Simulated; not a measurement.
**Ga12IN12: single-point calculation (part 1 of 2)**

- system: Ga12IN12 (slab, 25 atoms in the cell)
- method: DFT, RPBE, dispersion d3bj, plane waves, PAW, spin-polarised

The structure derives from an entry of the Crystallography Open Database. Figures and captions count atoms from 1; the log counts them from 0 in places.

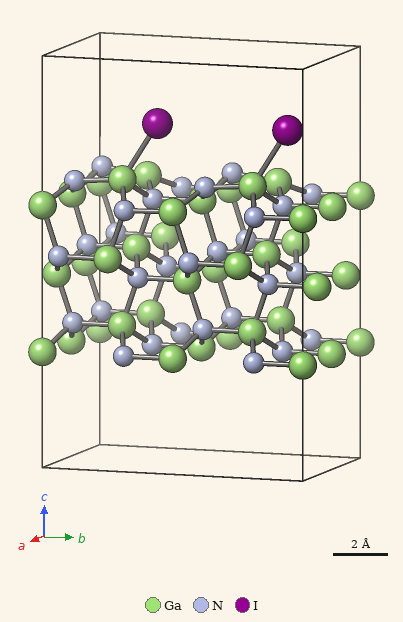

Figure 1. The structure as given in the input (ball-and-stick view of the 1 × 2 repeat of the cell, with the vacuum cut short, seen slightly off an axis). An atom can appear more than once, as a periodic image.

Input:
```yaml
crystal:
  lattice:
    - [6.3931260417, 0.0, 0.0]
    - [0.0, 5.2085710379, 0.0]
    - [0.0, 0.0, 25.459377822]
  atoms:
    - { symbol: Ga, position: [0.5, 0.000811033, 0.3338651894] }
    - { symbol: Ga, position: [0.0, 0.000811033, 0.3338651894] }
    - { symbol: "N", position: [0.5, 0.624188967, 0.3338651894] }
    - { symbol: "N", position: [0.0, 0.624188967, 0.3338651894] }
    - { symbol: Ga, position: [0.75, 0.500811033, 0.3701099188] }
    - { symbol: Ga, position: [0.25, 0.500811033, 0.3701099188] }
    - { symbol: "N", position: [0.75, 0.124188967, 0.3701099188] }
    - { symbol: "N", position: [0.25, 0.124188967, 0.3701099188] }
    - { symbol: Ga, position: [0.75, 0.000811033, 0.4425993777] }
    - { symbol: Ga, position: [0.25, 0.000811033, 0.4425993777] }
    - { symbol: "N", position: [0.75, 0.624188967, 0.4425993777] }
    - { symbol: "N", position: [0.25, 0.624188967, 0.4425993777] }
    - { symbol: Ga, position: [-0.0014935559, 0.5015094825, 0.4776443712] }
    - { symbol: Ga, position: [0.5014935559, 0.5015094825, 0.4776443712] }
    - { symbol: "N", position: [-0.0007310709, 0.1247473501, 0.4779359754] }
    - { symbol: "N", position: [0.5007310709, 0.1247473501, 0.4779359754] }
    - { symbol: Ga, position: [0.0057164011, 0.0045982372, 0.5533313763] }
    - { symbol: Ga, position: [0.4942835989, 0.0045982372, 0.5533313763] }
    - { symbol: "N", position: [-0.0014881011, 0.6294860281, 0.5514673116] }
    - { symbol: "N", position: [0.5014881011, 0.6294860281, 0.5514673116] }
    - { symbol: Ga, position: [0.25, 0.4762532367, 0.5767621199] }
    - { symbol: Ga, position: [0.75, 0.5041993183, 0.5881004633] }
    - { symbol: "N", position: [0.25, 0.1279392633, 0.5867288281] }
    - { symbol: "N", position: [0.75, 0.1378135779, 0.5825047406] }
    - { symbol: I, position: [0.75, 0.7738451235, 0.6742854363], spin: 1.0 }
kpoints:
  mp_grid: { grid: [4, 5, 1] }
hamiltonian:
  xc: rpbe
  dispersion: d3bj
scf:
  occupations: { method: gaussian, width: 0.05 }
  lower_state_search: standard
output:
  forces: true
  eigenvalues: true
magnetization:
  spin_polarized: true
efield:
  axis: 3
  dipole_correction: true
  ramp_width: 0.04
```

Run on 4 threads of AMD EPYC (Zen 5), 32 GiB of memory available, shared host.

Command:
```bash
dft run input.yaml --threads 4 --pin off --max-ram 10240MiB --backend cpu --events-out ev --progress --plain --runs-dir out
```

What the program printed:
```
Engine: dft, x86_64-unknown-linux-gnu
Pseudopotentials: kind: paw
Pseudopotential: Ga, paw, valence charge 13, recommended cutoff 420 eV (normal), Ga.paw
Pseudopotential: N, paw, valence charge 5, recommended cutoff 420 eV (normal), N.paw
Pseudopotential: I, paw, valence charge 17, recommended cutoff 420 eV (normal), I.paw
Functional definition: RPBE
  parameter kappa = 0.804
  parameter beta = 0.06672455060314922
  exchange = rpbe_x(kappa = kappa, mu = beta*pi^2/3)
  correlation = pbe_c(beta = beta)
Crystal: 25 atoms, lattice volume = 847.773 Å³
Basis set: ecut = 420 eV, 16593 PW (Γ), exchange–correlation on 90×72×360 points (8 copies of the dense FFT grid, shifted against one another)
Bands: 142, of which v1, the nominal top of the filled ones, is band 117 counted from 1 (116 counted from 0)
Symmetry: 2 space group operations
k-points: 9 of 20 (time reversal used)
Non-local potential: Ga, projectors of the file, l = 0: 2, l = 1: 2, l = 2: 3, l = 3: 1
Non-local potential: N, projectors of the file, l = 0: 2, l = 1: 2, l = 2: 1
Non-local potential: I, projectors of the file, l = 0: 2, l = 1: 2, l = 2: 2, l = 3: 2
PAW form: soft (Blöchl's): semilocal exchange-correlation on the pseudo side does not see the compensation charge
PAW frozen core: Ga, regenerated for the run's functional, and the local potential with it (the file was generated under x = pbe(κ = 0.804, μ = 0.2195149727645171), c = pbe(β = 0.06672455060314922))
PAW frozen core: N, regenerated for the run's functional, and the local potential with it (the file was generated under x = pbe(κ = 0.804, μ = 0.2195149727645171), c = pbe(β = 0.06672455060314922))
PAW frozen core: I, regenerated for the run's functional, and the local potential with it (the file was generated under x = pbe(κ = 0.804, μ = 0.2195149727645171), c = pbe(β = 0.06672455060314922))
PAW one-centre angular grid: Ga, 590 points (default); XC on 64 Gauss nodes
PAW one-centre angular grid: N, 110 points (default); XC on 64 Gauss nodes
PAW one-centre angular grid: I, 590 points (default); XC on 64 Gauss nodes
Initial density: superposition of atomic densities (neutral atoms: chi_scale 0, normalization atom)
Starting moments: Σ|m| = 1 μB on 1 of 25 sites
Initial wavefunctions: pseudopotential atomic-orbital guess
Functional: x = rpbe, c = pbe(β = 0.06672455060314922)
SCF iter   1: F=—  HF=-57665.585047 eV  |F-HF|=—  |Δ(HF+E_count)|=         —  Δρ=4.93e-2 (↑4.93e-2 ↓4.90e-2)  dr2=1.07e2  dr2_m=6.40e-1  M=0.951 μB ∫|m|=0.972 μB  β_m=0.30  ethr=3.10e-3  p=0.000 e·Å  D=1.24e-7 V/Å  ΔV_dip=-0.00 eV  dr2_dipole=2.49e-1  V_vac-E_F(+/−)=7.22/7.22 eV  ⟨swp⟩=6.7  Hψ=10277  notcnv=0  defer=195
efield: sawtooth ramp at fractional position 0.9841 (placed from the atoms, in the widest stretch of the axis that holds none; the zero of the levels goes with the place), width 0.0400; the density the first Hamiltonian is built on has a dipole p = 0.000 e·Å; the dipole correction subtracts the counter field D = 1.24e-7 V/Å, which shifts the + side's vacuum level by -0.00 eV against the − side's; the planar-averaged density in the ramp window peaks in size at 3.2e-6 e/Å³
preconditioner: auto → Resta (q_TF=auto, 2.200 Å⁻¹)  ε∞=2.5  [insulator: Δε(μ)=0.065 eV  Ē_g=15.374 eV  σ=0.050 eV  W_gap=0.62  n_scr=146 (ndim 8)  ℏωp=19.0 eV  f_vac=0.577  D(μ)=2.35/eV (n_scr^D=4)  ε∞_Penn≈2.5  vacuum switching on, ρ_ref=1.7e-2 e/Å³]
spin=Collinear: Resta preconditioning applied to the charge; magnetization (m = ρ↑ − ρ↓) channel mixes plain (no charge-response kernel on spin).
SCF iter   2: F=—  HF=-57640.774068 eV  |F-HF|=—  |Δ(HF+E_count)|=    2.48e1  Δρ=2.05e-2 (↑1.93e-2 ↓2.05e-2)  dr2=1.28e1  dr2_m=5.22e-1  M=0.836 μB ∫|m|=0.860 μB  β_m=0.30  ethr=3.10e-3  p=0.241 e·Å  D=5.15e-2 V/Å  ΔV_dip=-1.31 eV  dr2_dipole=1.82e-1  V_vac-E_F(+/−)=5.59/6.90 eV  ⟨swp⟩=3.8  Hψ=5275  notcnv=0  defer=364  κ⁻¹=1.0e0(r=1)
preconditioner: auto → LDOS  [metal: Δε(μ)=0.026 eV  Ē_g=15.327 eV  σ=0.050 eV  W_gap=0.28  n_scr=146 (ndim 8)  ℏωp=19.0 eV  f_vac=0.581  D(μ)=5.94/eV (n_scr^D=18)]
spin=Collinear: LDOS preconditioning applied to the charge; magnetization (m = ρ↑ − ρ↓) channel mixes plain (no charge-response kernel on spin).
SCF iter   3: F=—  HF=-57638.694283 eV  |F-HF|=—  |Δ(HF+E_count)|=    2.08e0  Δρ=1.43e-2 (↑1.11e-2 ↓1.43e-2)  dr2=3.70e0  dr2_m=3.20e-1  M=0.831 μB ∫|m|=0.860 μB  β_m=0.30  ethr=3.10e-3  p=0.127 e·Å  D=2.71e-2 V/Å  ΔV_dip=-0.69 eV  dr2_dipole=5.04e-1  V_vac-E_F(+/−)=4.58/5.27 eV  ⟨swp⟩=2.8  Hψ=3728  notcnv=0  defer=378  κ⁻¹=2.3e-2(r=2)
SCF iter   4: F=—  HF=-57638.470421 eV  |F-HF|=—  |Δ(HF+E_count)|=   2.24e-1  Δρ=9.49e-3 (↑6.31e-3 ↓9.49e-3)  dr2=1.29e0  dr2_m=2.16e-1  M=1.000 μB ∫|m|=1.030 μB  β_m=0.30  ethr=1.59e-3  p=-0.015 e·Å  D=-3.23e-3 V/Å  ΔV_dip=0.08 eV  dr2_dipole=1.22e-2  V_vac-E_F(+/−)=5.25/5.17 eV  ⟨swp⟩=2.8  Hψ=3074  notcnv=0  defer=368  κ⁻¹=2.0e-2(r=3)
SCF iter   5: F=—  HF=-57638.455814 eV  |F-HF|=—  |Δ(HF+E_count)|=   1.46e-2  Δρ=5.49e-3 (↑3.56e-3 ↓5.49e-3)  dr2=4.35e-1  dr2_m=1.02e-1  M=1.000 μB ∫|m|=1.041 μB  β_m=0.30  ethr=5.56e-4  p=-0.155 e·Å  D=-3.30e-2 V/Å  ΔV_dip=0.84 eV  dr2_dipole=2.30e-2  V_vac-E_F(+/−)=5.56/4.72 eV  ⟨swp⟩=3.3  Hψ=2562  notcnv=0  defer=368  κ⁻¹=7.1e-4(r=4)
SCF iter   6: F=—  HF=-57638.463360 eV  |F-HF|=—  |Δ(HF+E_count)|=   7.55e-3  Δρ=3.69e-3 (↑2.04e-3 ↓3.69e-3)  dr2=2.35e-1  dr2_m=5.01e-2  M=1.000 μB ∫|m|=1.053 μB  β_m=0.30  ethr=1.87e-4  p=-0.192 e·Å  D=-4.10e-2 V/Å  ΔV_dip=1.04 eV  dr2_dipole=4.90e-2  V_vac-E_F(+/−)=5.62/4.57 eV  ⟨swp⟩=2.3  Hψ=3114  notcnv=0  defer=374  κ⁻¹=1.3e-4(r=5)
SCF iter   7: F=—  HF=-57638.478115 eV  |F-HF|=—  |Δ(HF+E_count)|=   1.48e-2  Δρ=3.21e-3 (↑1.54e-3 ↓3.21e-3)  dr2=2.43e-1  dr2_m=2.93e-2  M=1.000 μB ∫|m|=1.063 μB  β_m=0.30  ethr=1.01e-4  p=-0.191 e·Å  D=-4.07e-2 V/Å  ΔV_dip=1.04 eV  dr2_dipole=4.57e-2  V_vac-E_F(+/−)=5.62/4.58 eV  ⟨swp⟩=1.5  Hψ=2191  notcnv=0  defer=374  κ⁻¹=2.2e-6(r=6)
SCF iter   8: F=—  HF=-57638.484352 eV  |F-HF|=—  |Δ(HF+E_count)|=   6.24e-3  Δρ=2.23e-3 (↑1.25e-3 ↓2.23e-3)  dr2=1.99e-1  dr2_m=1.36e-2  M=1.000 μB ∫|m|=1.072 μB  β_m=0.30  ethr=1.01e-4  p=-0.212 e·Å  D=-4.52e-2 V/Å  ΔV_dip=1.15 eV  dr2_dipole=6.67e-2  V_vac-E_F(+/−)=5.71/4.56 eV  ⟨swp⟩=2.1  Hψ=2311  notcnv=0  defer=374  κ⁻¹=1.8e-6(r=7)
SCF iter   9: F=—  HF=-57638.490548 eV  |F-HF|=—  |Δ(HF+E_count)|=   6.20e-3  Δρ=1.35e-3 (↑1.06e-3 ↓1.35e-3)  dr2=1.87e-1  dr2_m=5.07e-3  M=1.000 μB ∫|m|=1.080 μB  β_m=1.00  ethr=8.53e-5  p=-0.226 e·Å  D=-4.83e-2 V/Å  ΔV_dip=1.23 eV  dr2_dipole=9.01e-2  V_vac-E_F(+/−)=5.82/4.59 eV  ⟨swp⟩=2.1  Hψ=2573  notcnv=0  defer=374  κ⁻¹=7.5e-7(r=8)
SCF iter  10: F=—  HF=-57638.495816 eV  |F-HF|=—  |Δ(HF+E_count)|=   5.27e-3  Δρ=1.17e-3 (↑9.89e-4 ↓1.17e-3)  dr2=2.07e-1  dr2_m=2.05e-4  M=1.000 μB ∫|m|=1.097 μB  β_m=1.00  ethr=8.03e-5  p=-0.217 e·Å  D=-4.63e-2 V/Å  ΔV_dip=1.18 eV  dr2_dipole=8.49e-2  V_vac-E_F(+/−)=5.81/4.63 eV  ⟨swp⟩=1.7  Hψ=2929  notcnv=0  defer=378  κ⁻¹=3.5e-6(r=8)
SCF iter  11: F=—  HF=-57638.471957 eV  |F-HF|=—  |Δ(HF+E_count)|=   2.39e-2  Δρ=8.71e-4 (↑8.71e-4 ↓6.39e-4)  dr2=8.16e-2  dr2_m=5.09e-4  M=1.000 μB ∫|m|=1.101 μB  β_m=0.30  ethr=8.03e-5  p=-0.169 e·Å  D=-3.60e-2 V/Å  ΔV_dip=0.92 eV  dr2_dipole=3.33e-2  V_vac-E_F(+/−)=5.62/4.70 eV  ⟨swp⟩=2.4  Hψ=2400  notcnv=0  defer=378  κ⁻¹=2.4e-5(r=8)
SCF iter  12: F=—  HF=-57638.461079 eV  |F-HF|=—  |Δ(HF+E_count)|=   1.09e-2  Δρ=6.40e-4 (↑6.40e-4 ↓4.30e-4)  dr2=1.04e-2  dr2_m=1.51e-3  M=1.000 μB ∫|m|=1.101 μB  β_m=0.30  ethr=3.50e-5  p=-0.121 e·Å  D=-2.57e-2 V/Å  ΔV_dip=0.66 eV  dr2_dipole=3.85e-3  V_vac-E_F(+/−)=5.44/4.79 eV  ⟨swp⟩=2.1  Hψ=2943  notcnv=0  defer=374  κ⁻¹=6.5e-5(r=8)
SCF iter  13: F=—  HF=-57638.461900 eV  |F-HF|=—  |Δ(HF+E_count)|=   8.21e-4  Δρ=6.40e-4 (↑4.00e-4 ↓6.40e-4)  dr2=1.68e-3  dr2_m=2.03e-3  M=0.999 μB ∫|m|=1.101 μB  β_m=0.30  ethr=4.47e-6  p=-0.093 e·Å  D=-1.98e-2 V/Å  ΔV_dip=0.51 eV  dr2_dipole=2.02e-4  V_vac-E_F(+/−)=5.34/4.84 eV  ⟨swp⟩=2.2  Hψ=3428  notcnv=0  defer=373  κ⁻¹=7.9e-5(r=8)
SCF iter  14: F=—  HF=-57638.463060 eV  |F-HF|=—  |Δ(HF+E_count)|=   1.16e-3  Δρ=4.89e-4 (↑2.99e-4 ↓4.89e-4)  dr2=7.13e-4  dr2_m=1.18e-3  M=1.000 μB ∫|m|=1.103 μB  β_m=0.30  ethr=7.20e-7  p=-0.099 e·Å  D=-2.12e-2 V/Å  ΔV_dip=0.54 eV  dr2_dipole=4.03e-8  V_vac-E_F(+/−)=5.37/4.83 eV  ⟨swp⟩=2.4  Hψ=3924  notcnv=0  defer=373  κ⁻¹=1.7e-4(r=8)
SCF iter  15: F=—  HF=-57638.463697 eV  |F-HF|=—  |Δ(HF+E_count)|=   6.37e-4  Δρ=3.45e-4 (↑2.56e-4 ↓3.45e-4)  dr2=1.82e-4  dr2_m=6.96e-4  M=0.999 μB ∫|m|=1.104 μB  β_m=1.20  ethr=3.06e-7  p=-0.098 e·Å  D=-2.10e-2 V/Å  ΔV_dip=0.53 eV  dr2_dipole=2.85e-5  V_vac-E_F(+/−)=5.37/4.83 eV  ⟨swp⟩=2.2  Hψ=4064  notcnv=0  defer=373
Mixer restart at iter 15: flushing history
spin-set hold released at iteration 15 (site moments' squared step at or under half its running peak, from the soft ceiling on): the magnetisation degrees of freedom join the quasi-Newton model from the next iteration; the mixer history was flushed
SCF iter  16: F=—  HF=-57638.464710 eV  |F-HF|=—  |Δ(HF+E_count)|=   1.01e-3  Δρ=2.24e-4 (↑5.24e-5 ↓2.24e-4)  dr2=1.40e-3  dr2_m=6.71e-5  M=1.000 μB ∫|m|=1.107 μB  β_m=0.39  ethr=7.83e-8  p=-0.099 e·Å  D=-2.11e-2 V/Å  ΔV_dip=0.54 eV  dr2_dipole=1.20e-4  V_vac-E_F(+/−)=5.36/4.83 eV  ⟨swp⟩=3.0  Hψ=4988  notcnv=0  defer=373
density mixer auto → msr1: a metal under ldos (density of states about μ 0.38 of a free-electron gas's, 146 screened modes)
SCF iter  17: F=—  HF=-57638.464643 eV  |F-HF|=—  |Δ(HF+E_count)|=   6.68e-5  Δρ=1.47e-4 (↑3.92e-5 ↓1.47e-4)  dr2=3.69e-4  dr2_m=3.93e-5  M=1.000 μB ∫|m|=1.107 μB  β_m=0.66  ethr=7.83e-8  p=-0.101 e·Å  D=-2.16e-2 V/Å  ΔV_dip=0.55 eV  dr2_dipole=2.43e-5  V_vac-E_F(+/−)=5.38/4.83 eV  ⟨swp⟩=2.3  Hψ=3828  notcnv=0  defer=373
SCF iter  18: F=—  HF=-57638.464677 eV  |F-HF|=—  |Δ(HF+E_count)|=   3.45e-5  Δρ=3.49e-5 (↑2.36e-5 ↓3.49e-5)  dr2=4.91e-5  dr2_m=1.32e-6  M=1.000 μB ∫|m|=1.109 μB  β_m=0.62  ethr=7.83e-8  p=-0.104 e·Å  D=-2.21e-2 V/Å  ΔV_dip=0.56 eV  dr2_dipole=3.91e-7  V_vac-E_F(+/−)=5.39/4.82 eV  ⟨swp⟩=2.4  Hψ=4152  notcnv=0  defer=373
SCF iter  19: F=—  HF=-57638.464656 eV  |F-HF|=—  |Δ(HF+E_count)|=   2.12e-5  Δρ=1.48e-5 (↑1.22e-5 ↓1.48e-5)  dr2=7.32e-6  dr2_m=3.49e-7  M=1.000 μB ∫|m|=1.109 μB  β_m=0.59  ethr=2.11e-8  p=-0.104 e·Å  D=-2.22e-2 V/Å  ΔV_dip=0.57 eV  dr2_dipole=9.00e-7  V_vac-E_F(+/−)=5.39/4.82 eV  ⟨swp⟩=2.0  Hψ=4555  notcnv=0  defer=373
SCF iter  20: F=—  HF=-57638.464663 eV  |F-HF|=—  |Δ(HF+E_count)|=   6.90e-6  Δρ=6.16e-6 (↑5.70e-6 ↓6.16e-6)  dr2=2.05e-6  dr2_m=9.86e-8  M=1.000 μB ∫|m|=1.109 μB  β_m=0.62  ethr=3.14e-9  p=-0.104 e·Å  D=-2.22e-2 V/Å  ΔV_dip=0.57 eV  dr2_dipole=7.90e-7  V_vac-E_F(+/−)=5.39/4.82 eV  ⟨swp⟩=2.0  Hψ=3682  notcnv=0  defer=373
SCF iter  21: F=—  HF=-57638.464667 eV  |F-HF|=—  |Δ(HF+E_count)|=   3.70e-6  Δρ=3.24e-6 (↑3.24e-6 ↓3.15e-6)  dr2=9.36e-7  dr2_m=1.23e-8  M=1.000 μB ∫|m|=1.109 μB  β_m=0.58  ethr=8.80e-10  p=-0.104 e·Å  D=-2.22e-2 V/Å  ΔV_dip=0.57 eV  dr2_dipole=2.99e-7  V_vac-E_F(+/−)=5.39/4.82 eV  ⟨swp⟩=2.0  Hψ=4097  notcnv=0  defer=373
SCF iter  22: F=—  HF=-57638.464667 eV  |F-HF|=—  |Δ(HF+E_count)|=   4.04e-7  Δρ=1.97e-6 (↑1.97e-6 ↓1.64e-6)  dr2=2.80e-7  dr2_m=1.50e-9  M=1.000 μB ∫|m|=1.109 μB  β_m=0.58  ethr=4.02e-10  p=-0.104 e·Å  D=-2.22e-2 V/Å  ΔV_dip=0.56 eV  dr2_dipole=7.01e-8  V_vac-E_F(+/−)=5.39/4.82 eV  ⟨swp⟩=2.0  Hψ=3656  notcnv=0  defer=373
SCF iter  23: F=—  HF=-57638.464667 eV  |F-HF|=—  |Δ(HF+E_count)|=   1.53e-7  Δρ=1.02e-6 (↑9.88e-7 ↓1.02e-6)  dr2=4.51e-8  dr2_m=2.20e-9  M=1.000 μB ∫|m|=1.109 μB  β_m=0.55  ethr=4.29e-11  p=-0.104 e·Å  D=-2.22e-2 V/Å  ΔV_dip=0.56 eV  dr2_dipole=8.78e-9  V_vac-E_F(+/−)=5.39/4.82 eV  ⟨swp⟩=17.4  Hψ=16668  notcnv=0
SCF iter  24: F=-57638.464667 eV  HF=-57638.464667 eV  |F-HF|=7.50e-8  |Δ(HF+E_count)|=   1.63e-7  Δρ=4.98e-7 (↑4.65e-7 ↓4.98e-7)  dr2=5.02e-9  dr2_m=1.05e-9  M=1.000 μB ∫|m|=1.109 μB  ethr=1.94e-11  p=-0.104 e·Å  D=-2.22e-2 V/Å  ΔV_dip=0.56 eV  dr2_dipole=3.41e-10  V_vac-E_F(+/−)=5.39/4.82 eV  ⟨swp⟩=7.1  Hψ=8219  notcnv=0
SCF 1 converged in 24 iterations: F = -57638.464667 eV  dr2 = 5.02e-9
  greatest PAW one-centre occupation: 0.999 electrons in one spin orbital (limit 2), on the I atom at site 24 (counted from 0), in its partial waves of l = 2
```

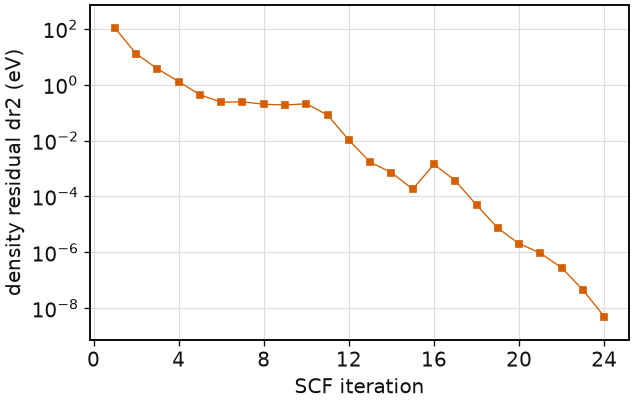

Figure 2. Convergence of the self-consistent field: density residual dr2 against the SCF iteration. The residual comes down, with one marked jump up, by a factor of about 8, at step 16.

```
SCF converged after 24 iterations
Magnetization: 0.9997 μB (116.9999 up, 116.0001 down)
Absolute magnetization: 1.1088 μB (∫|ρ↑−ρ↓|, with the PAW one-centre terms)
Spin contamination: 0.0046 ħ² per cell (⟨S²⟩ above its minimum at these occupations)
```

Cost: the run behind this (25 atoms in its input) took 48 s of wall time on 4 threads of AMD EPYC 9R45 (Zen 5). The machine was shared with other jobs. The program was a development build.
